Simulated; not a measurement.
## Run report: NbN, single-point calculation

System: NbN (4 atoms in the cell).
Method: DFT PBEsol, scalar-relativistic, plane waves, PAW, spin-polarised.

The structure derives from an entry of the Crystallography Open Database.

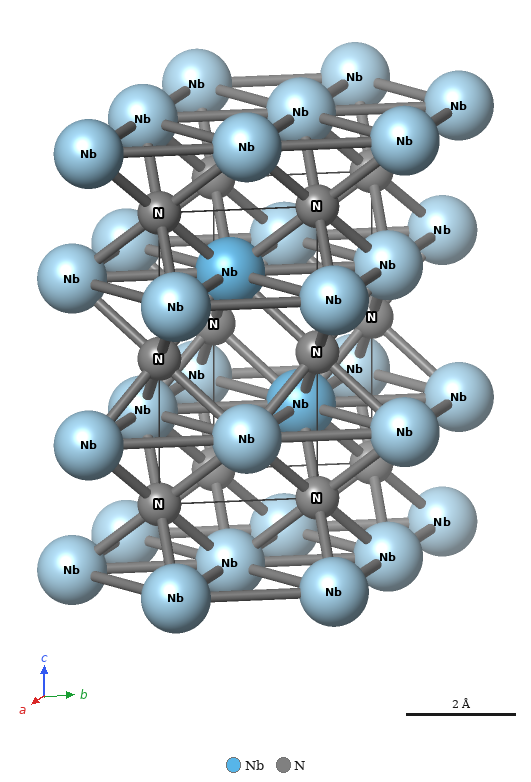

The structure (ball-and-stick view of the cell of the calculation, seen slightly off an axis; neighbours outside the cell are drawn fainter). An atom can appear more than once, as a periodic image. Near neighbours in the periodic cell (some may lie outside the picture): Nb has 6 N at 2.20 Å and 6 Nb at 2.97 Å; N has 6 Nb at 2.20 Å.

**The input**
```yaml
crystal:
  lattice:
    - [2.9670011375, 0.0, 0.0]
    - [-1.4835005688, 2.5694983581, 0.0]
    - [0.0, 0.0, 5.538]
  atoms:
    - { symbol: Nb, position: [0.3333333333, 0.6666666667, 0.25] }
    - { symbol: Nb, position: [0.6666666667, 0.3333333333, 0.75] }
    - { symbol: "N", position: [0.0, 0.0, 0.0] }
    - { symbol: "N", position: [0.0, 0.0, 0.5] }
basis:
  ecutwfc: 420
kpoints:
  mp_grid: { grid: [6, 6, 4] }
hamiltonian:
  xc: pbesol
scf:
  occupations: { method: gaussian, width: 0.1 }
  lower_state_search: "off"
output:
  forces: true
  stress: true
  eigenvalues: true
  populations: true
magnetization:
  spin_polarized: true
```

Launch command:
```bash
dft run input.yaml --threads 2 --pin off --max-ram 5120MiB --backend cpu --events-out ev --progress --plain --runs-dir out
```

**The program's output**
```
band count auto-derived: 25 (N_el = 36.0; filled up to band 18; 22 by the electrons, moments and atoms)
Engine: dft, x86_64-unknown-linux-gnu
Pseudopotentials: kind: paw
Pseudopotential: Nb, paw, valence charge 13, recommended cutoff 420 eV (normal), Nb.paw
Pseudopotential: N, paw, valence charge 5, recommended cutoff 420 eV (normal), N.paw
Functional definition: PBEsol
  exchange = pbesol_x
  correlation = pbesol_c
Crystal: 4 atoms, lattice volume = 42.220 Å³
Basis set: ecut = 420 eV, 823 PW (Γ), exchange–correlation on 40×40×80 points (8 copies of the dense FFT grid, shifted against one another)
Bands: 25, of which v1, the nominal top of the filled ones, is band 18 counted from 1 (17 counted from 0)
Symmetry: 24 space group operations
Space group: P63/mmc (ITA 194), of the structure as read, at distance tolerance 3.5e-5 Å
k-points: 21 of 144
Non-local potential: Nb, projectors of the file, l = 0: 3, l = 1: 2, l = 2: 2, l = 3: 1
Non-local potential: N, projectors of the file, l = 0: 2, l = 1: 2, l = 2: 1
PAW form: soft (Blöchl's): semilocal exchange-correlation on the pseudo side does not see the compensation charge
PAW frozen core: Nb, regenerated for the run's functional, and the local potential with it (the file was generated under x = pbe(κ = 0.804, μ = 0.2195149727645171), c = pbe(β = 0.06672455060314922))
PAW frozen core: N, regenerated for the run's functional, and the local potential with it (the file was generated under x = pbe(κ = 0.804, μ = 0.2195149727645171), c = pbe(β = 0.06672455060314922))
PAW one-centre angular grid: Nb, 590 points (default); XC on 64 Gauss nodes
PAW one-centre angular grid: N, 110 points (default); XC on 64 Gauss nodes
Initial density: superposition of atomic densities (chi_scale 0.1, normalization cell, long waves kept (reshape's long-wave potential 0.00 eV rms))
Initial wavefunctions: pseudopotential atomic-orbital guess
Functional: x = pbesol(κ = 0.804, μ = 0.12345679012345678), c = pbesol(β = 0.046)
SCF iter   1: F=—  HF=-9754.424673 eV  |F-HF|=—  |Δ(HF+E_count)|=         —  Δρ=4.95e-2 (↑4.95e-2 ↓4.95e-2)  dr2=5.15e0  dr2_m=0.00e0  M=0.000 μB ∫|m|=0.000 μB  β_m=0.30  ethr=3.10e-3  ⟨swp⟩=5.3  Hψ=2247  notcnv=0
preconditioner: auto → Kerker (q_TF=auto, 2.657 Å⁻¹)  [metal: Δε(μ)=0.116 eV  Ē_g=19.545 eV  σ=0.100 eV  W_gap=0.47  n_scr=10 (ndim 8)  ℏωp=32.3 eV  f_vac=0.000  D(μ)=1.53/eV (n_scr^D=10)]
spin=Collinear: Kerker preconditioning applied to the charge; magnetization (m = ρ↑ − ρ↓) channel mixes plain (no charge-response kernel on spin).
SCF iter   2: F=—  HF=-9753.526643 eV  |F-HF|=—  |Δ(HF+E_count)|=   8.98e-1  Δρ=2.96e-2 (↑2.96e-2 ↓2.96e-2)  dr2=1.60e0  dr2_m=0.00e0  M=0.000 μB ∫|m|=0.000 μB  β_m=0.47  ethr=3.10e-3  ⟨swp⟩=2.5  Hψ=941  notcnv=0  defer=36
preconditioner: auto → none  [insulator: Δε(μ)=0.127 eV  Ē_g=19.418 eV  σ=0.100 eV  W_gap=0.61  n_scr=10 (ndim 8)  ℏωp=32.3 eV  f_vac=0.000  D(μ)=1.73/eV (n_scr^D=22)  ε∞_Penn≈3.8]
SCF iter   3: F=—  HF=-9751.216230 eV  |F-HF|=—  |Δ(HF+E_count)|=    2.31e0  Δρ=3.37e-2 (↑3.13e-2 ↓3.37e-2)  dr2=5.92e-2  dr2_m=3.83e-1  M=2.009 μB ∫|m|=2.009 μB  ethr=3.10e-3  ⟨swp⟩=2.5  Hψ=864  notcnv=0  defer=36
Mixer restart at iter 3: flushing history
SCF iter   4: F=—  HF=-9752.879390 eV  |F-HF|=—  |Δ(HF+E_count)|=         —  Δρ=2.96e-2 (↑2.96e-2 ↓2.69e-2)  dr2=5.43e-2  dr2_m=2.80e-1  M=0.266 μB ∫|m|=0.343 μB  β_m=0.47  ethr=1.64e-4  ⟨swp⟩=4.7  Hψ=2926  notcnv=0  defer=36
SCF iter   5: F=—  HF=-9753.020068 eV  |F-HF|=—  |Δ(HF+E_count)|=   1.41e-1  Δρ=1.57e-2 (↑1.57e-2 ↓1.50e-2)  dr2=1.49e-2  dr2_m=8.21e-2  M=0.249 μB ∫|m|=0.297 μB  β_m=0.73  ethr=1.51e-4  ⟨swp⟩=1.8  Hψ=1331  notcnv=0  defer=37
SCF iter   6: F=—  HF=-9753.110303 eV  |F-HF|=—  |Δ(HF+E_count)|=   9.02e-2  Δρ=8.33e-3 (↑8.33e-3 ↓6.37e-3)  dr2=9.03e-2  dr2_m=3.48e-3  M=0.098 μB ∫|m|=0.123 μB  β_m=0.51  ethr=4.14e-5  ⟨swp⟩=2.4  Hψ=2031  notcnv=0  defer=37
SCF iter   7: F=—  HF=-9753.091311 eV  |F-HF|=—  |Δ(HF+E_count)|=   1.90e-2  Δρ=2.31e-3 (↑2.23e-3 ↓2.31e-3)  dr2=1.19e-4  dr2_m=1.94e-3  M=0.084 μB ∫|m|=0.108 μB  β_m=0.75  ethr=4.14e-5  ⟨swp⟩=2.2  Hψ=1836  notcnv=0  defer=59
SCF iter   8: F=—  HF=-9753.094646 eV  |F-HF|=—  |Δ(HF+E_count)|=   3.33e-3  Δρ=7.29e-4 (↑7.29e-4 ↓5.50e-4)  dr2=4.33e-5  dr2_m=1.39e-4  M=-0.003 μB ∫|m|=0.007 μB  β_m=0.80  ethr=3.29e-7  ⟨swp⟩=2.8  Hψ=1950  notcnv=0  defer=62
Mixer restart at iter 8: flushing history
SCF iter   9: F=—  HF=-9753.094731 eV  |F-HF|=—  |Δ(HF+E_count)|=         —  Δρ=5.49e-5 (↑5.49e-5 ↓5.49e-5)  dr2=3.71e-6  dr2_m=0.00e0  M=0.000 μB ∫|m|=0.000 μB  β_m=0.80  ethr=1.20e-7  ⟨swp⟩=6.8  Hψ=1686  notcnv=0  defer=7
SCF iter  10: F=—  HF=-9753.094731 eV  |F-HF|=—  |Δ(HF+E_count)|=   2.72e-7  Δρ=1.92e-5 (↑1.92e-5 ↓1.92e-5)  dr2=7.40e-7  dr2_m=0.00e0  M=0.000 μB ∫|m|=0.000 μB  β_m=0.71  ethr=1.03e-8  ⟨swp⟩=2.0  Hψ=1025  notcnv=0  defer=7
SCF iter  11: F=—  HF=-9753.094731 eV  |F-HF|=—  |Δ(HF+E_count)|=   1.21e-7  Δρ=1.74e-5 (↑1.74e-5 ↓1.74e-5)  dr2=5.51e-7  dr2_m=0.00e0  M=0.000 μB ∫|m|=0.000 μB  β_m=0.51  ethr=2.06e-9  ⟨swp⟩=2.5  Hψ=815  notcnv=0  defer=7
SCF iter  12: F=-9753.094731 eV  HF=-9753.094731 eV  |F-HF|=2.48e-8  |Δ(HF+E_count)|=   1.17e-7  Δρ=4.59e-6 (↑4.59e-6 ↓4.59e-6)  dr2=3.12e-8  dr2_m=0.00e0  M=0.000 μB ∫|m|=0.000 μB  ethr=2.78e-10  ⟨swp⟩=5.4  Hψ=1963  notcnv=0
SCF 1 converged in 12 iterations: F = -9753.094731 eV  dr2 = 3.12e-8
  greatest PAW one-centre occupation: 0.998 electrons in one spin orbital (limit 2), on the Nb atom at site 1 (counted from 0), in its partial waves of l = 0
```

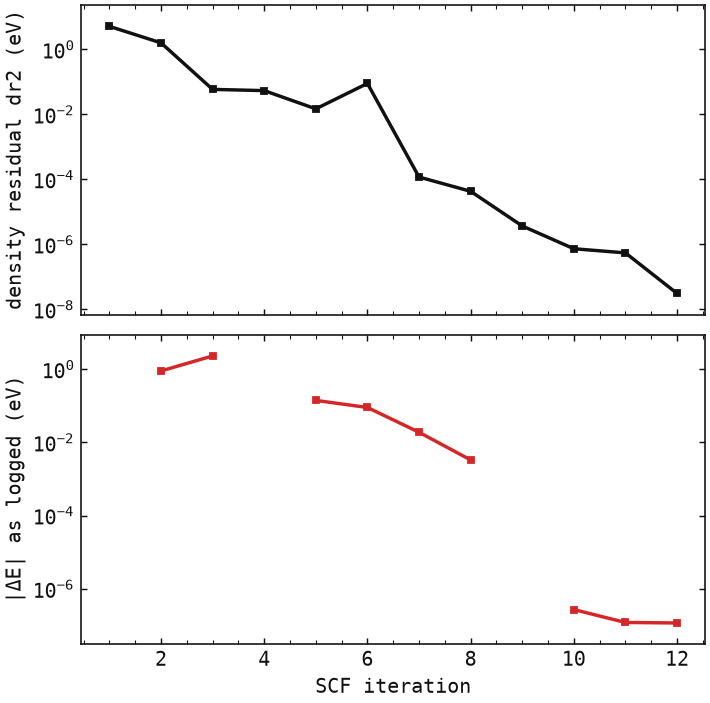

Convergence of the self-consistent field: density residual dr2 and size of the energy change against the SCF iteration. The residual comes down, with one marked jump up, by a factor of about 6, at step 6.

```
SCF converged after 12 iterations
Magnetization: 0.0000 μB (18.0000 up, 18.0000 down)
Absolute magnetization: 0.0000 μB (∫|ρ↑−ρ↓|)
Spin contamination: 0.0000 ħ² per cell (⟨S²⟩ above its minimum at these occupations)
Per-site moments (μB) at R_I (Å): [(0.0, 0.9085499082873283), (0.0, 0.9085499082873283), (0.0, 0.9085499082873283), (0.0, 0.9085499082873283)]
Free energy (F): -9753.094731 eV
Harris-Foulkes:  -9753.094731 eV  (|F-HF|=2.48e-8)
Internal energy: -9753.084673 eV  (E = F + TS)
E sigma→0 (E₀):  -9753.089702 eV
Entropy (-TS):   -0.010058 eV (-2.515 meV/atom)
Fermi energy:    20.124970 eV
--- Per-component energies (eV) ---
  E_band       = -21.772141
  E_kinetic    = 1055.981124
  E_local      = -1440.422369  (includes V_loc(G=0)·N_el)
  E_nonlocal   = 330.179005
  E_hartree    = 433.900565
  E_xc         = -471.264553
  E_vxc        = -581.462591  (∫ρ·V_xc dr)
  E_paw        = -6279.083118  (= ΣΔE_a)
  E_vpaw       = -253.849714  (= ΣTr[D̂ρ^β])
  E_aug_tail   = 0.000197  (compensation charges beyond the density's cutoff)
  E_ewald      = -3382.809140
  E_core_change = 0.433616  (= ΣΔE_core)
  E_smearing   = -0.010058  (= −TS)
  E_closure    = 0.000000  (closes the sum)
  Σ components = -9753.094731   (vs F -9753.094731, Δ=0.00e0)
--- Forces (eV/Å), atoms counted from 1 ---
  atom   1  Nb     0.00000000     0.00000000    -0.00000000
  atom   2  Nb    -0.00000000    -0.00000000     0.00000000
  atom   3  N      0.00000000     0.00000000    -0.00000000
  atom   4  N     -0.00000000     0.00000000     0.00000000
  max |Σ_I F_I| component: 9.25e-18 eV/Å
--- Stress (GPa, compression-positive) ---
       -2.402691       0.000000       0.000000
        0.000000      -2.402691       0.000000
        0.000000       0.000000      -6.050482
  P = ⅓ Tr σ = -3.6186 GPa (-36.186 kbar)
--- Band table (eV; the first three rows and the last of 42) ---
  k-point 0 ↑: bands = ["-35.7404", "-35.6582", "-12.5198", "-11.6765", "-11.2904", "-11.2904", "-11.2520", "-11.2520", "2.7853", "5.3537", "11.3216", "14.9573", "14.9573", "16.0695", "16.0695", "17.2585", "17.4272", "19.1044", "19.1044", "20.4749", "20.4749", "20.8343", "22.6858", "23.7179", "23.7179"]
  k-point 1 ↑: bands = ["-35.7284", "-35.6703", "-12.4040", "-11.8085", "-11.2848", "-11.2848", "-11.2576", "-11.2576", "3.1040", "4.8825", "11.9671", "15.0251", "15.0251", "15.4040", "15.7497", "15.7497", "18.9832", "19.7394", "19.7394", "20.7174", "20.7963", "20.7963", "23.1332", "23.2579", "23.2579"]
  k-point 2 ↑: bands = ["-35.6995", "-35.6995", "-12.1143", "-12.1143", "-11.2712", "-11.2712", "-11.2712", "-11.2712", "3.9265", "3.9265", "13.4977", "13.4977", "15.2840", "15.2840", "15.2840", "15.2840", "20.1497", "20.1497", "20.8389", "20.8389", "20.8389", "20.8389", "23.0553", "23.0553", "23.0553"]
  k-point 20 ↓: bands = ["-35.5290", "-35.5290", "-12.1158", "-12.1158", "-12.0980", "-12.0980", "-11.6925", "-11.6925", "4.6700", "4.6700", "12.2042", "12.2042", "14.0776", "14.0776", "15.2111", "15.2111", "19.5396", "19.5396", "21.9110", "21.9110", "23.6165", "23.6165", "23.7495", "23.7495", "25.2906"]
--- Löwdin populations: 4 sites ---
  site symbol       q [e]    m [muB]
     0     Nb     12.3542     0.0000
     1     Nb     12.3542     0.0000
     2      N      5.5728     0.0000
     3      N      5.5728     0.0000
  spilling = 0.004056 (of n_electrons = 36.000000)
```

**File populations.tsv**
```
# site	symbol	l	j	q_up	q_dn
# orbitals = lowdin
# n_electrons = 36.000000
# spilling = 0.004056
0	Nb	0_4S	-	0.951984	0.951984
0	Nb	0_5S	-	0.238109	0.238109
0	Nb	1_4P	-	2.989850	2.989850
0	Nb	2_4D	-	1.997152	1.997152
1	Nb	0_4S	-	0.951984	0.951984
1	Nb	0_5S	-	0.238109	0.238109
1	Nb	1_4P	-	2.989850	2.989850
1	Nb	2_4D	-	1.997152	1.997152
2	N	0_2S	-	0.721918	0.721918
2	N	1_2P	-	2.064482	2.064482
3	N	0_2S	-	0.721918	0.721918
3	N	1_2P	-	2.064482	2.064482
```

**Key numbers**

```tsv
quantity	value
outcome	converged
space group (tolerance 0.01 Å)	P6₃/mmc (194)
electrons treated	36
free energy	−9753.0947 eV
Fermi energy	20.125 eV
gap on the k-point mesh	none (metallic)
net moment of the cell	0.00 μB
integrated absolute moment	0.00 μB
pressure	−3.62 GPa
largest force (length of the vector)	under 0.001 eV/Å
hardware	2 threads of Intel Xeon (Sapphire Rapids), 32 GiB of memory available, shared host
wall time	1.1 s (CPU time 2 s)
peak memory	0.37 GiB
```

Warnings of the run: spin is on but no starting moments are given; the state was not tested for a lower one.
